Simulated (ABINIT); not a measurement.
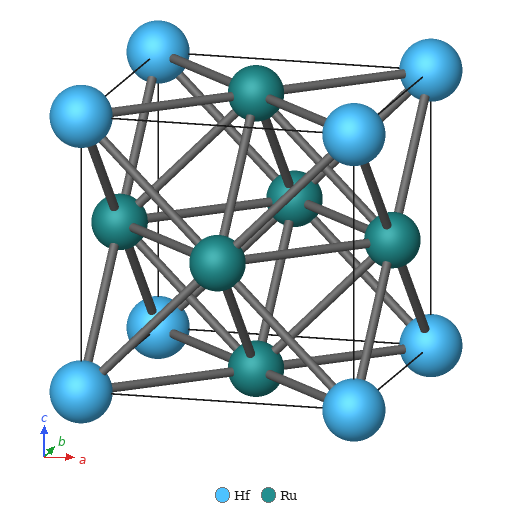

System: HfRu₃, space group Pm-3m (No. 221). The picture shows the conventional cell.

Input file:
```
# Datasets: one volume each
ndtset 7
getwfk -1
scalecart1 3*0.9795861087
scalecart2 3*0.9864848297
scalecart3 3*0.9932883884
scalecart4 3*1.0000000000
scalecart5 3*1.0066227096
scalecart6 3*1.0131594038
scalecart7 3*1.0196128224

# Pseudopotentials
pp_dirpath "./"
pseudos "Hf.GGA_PBE-JTH.xml, Ru.GGA_PBE-JTH.xml"

# Structure
acell 7.4753275812 7.4753275812 7.4753275812
rprim
     1.0000000000     0.0000000000     0.0000000000
     0.0000000000     1.0000000000     0.0000000000
     0.0000000000     0.0000000000     1.0000000000
ntypat 2
znucl 72 44
natom 4
typat 1 2 2 2
xred
     0.0000000000     0.0000000000     0.0000000000
     0.0000000000     0.5000000000     0.5000000000
     0.5000000000     0.0000000000     0.5000000000
     0.5000000000     0.5000000000     0.0000000000

# Plane-wave basis
ecut 517.016339 eV
pawecutdg 38.0
pawxcdev 0

# k points
kptopt 1
ngkpt 7 7 7
nshiftk 1
shiftk 0.0 0.0 0.0

# Exchange and correlation
ixc 11

# Bands and occupations
nband 36
occopt 3
tsmear 0.05 eV

# SCF cycle
nstep 100
tolvrs 1.0e-9

# Output
iomode 3
prtwf 1
prtden 0
prteig 0
prtebands 0
enunit 2
```

Run as:
```bash
abinit run.abi > log 2>&1
```

How it was computed, with ABINIT 10.8.3: plane-wave DFT, no spin polarisation; energies at scaled volumes of the given cell, shape and fractions fixed, counted from the fit's minimum, third-order Birch-Murnaghan fit. Level: PBE.

k mesh 7×7×7; occupations Fermi–Dirac; smearing width 0.05 eV; potentials JTH PAW PBE v2.0; wave cutoff 517 eV; program settings ecut fine grid 1034.03 eV.

Describe the result: the energy and pressure against volume. The volume takes the values 14.55, 14.86, 15.17, 15.48, 15.78, 16.09, 16.40 Å³/atom.

A third-order Birch–Murnaghan fit gives V0 = 15.37 Å³/atom, B0 = 233 GPa and B′ = 4.5. The energy is 35.32 meV/atom at volume 14.55 Å³/atom and 44.95 meV/atom at 16.40 Å³/atom; the lowest computed point is at volume 15.48 Å³/atom (0.53 meV/atom), and no other minimum shows. The pressure falls from 14.43 GPa at volume 14.55 Å³/atom to −13.13 GPa at 16.40 Å³/atom, and changes sign near 15.37 Å³/atom.

```tsv
volume (Å³/atom)	energy (meV/atom)	pressure (GPa)
14.55	35.32	14.43
14.86	13.22	8.49
15.17	1.98	3.15
15.48	0.53	-1.62
15.78	7.79	-5.89
16.09	22.88	-9.72
16.40	44.95	-13.13
```

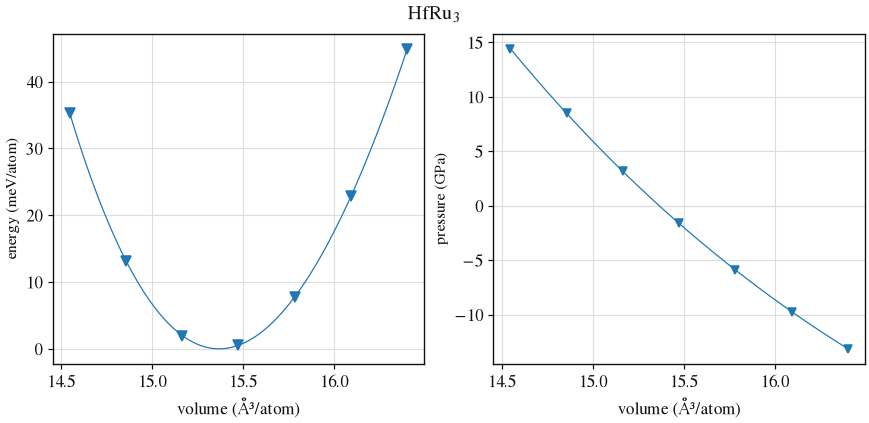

Caveats: pressures at fixed basis lie under the slope of the energies.

The PBE equation of state behind this (4 atoms in its input) took 5.7 min of wall time on one thread of Arm Neoverse V1. The host was shared with other jobs, which can slow a run.
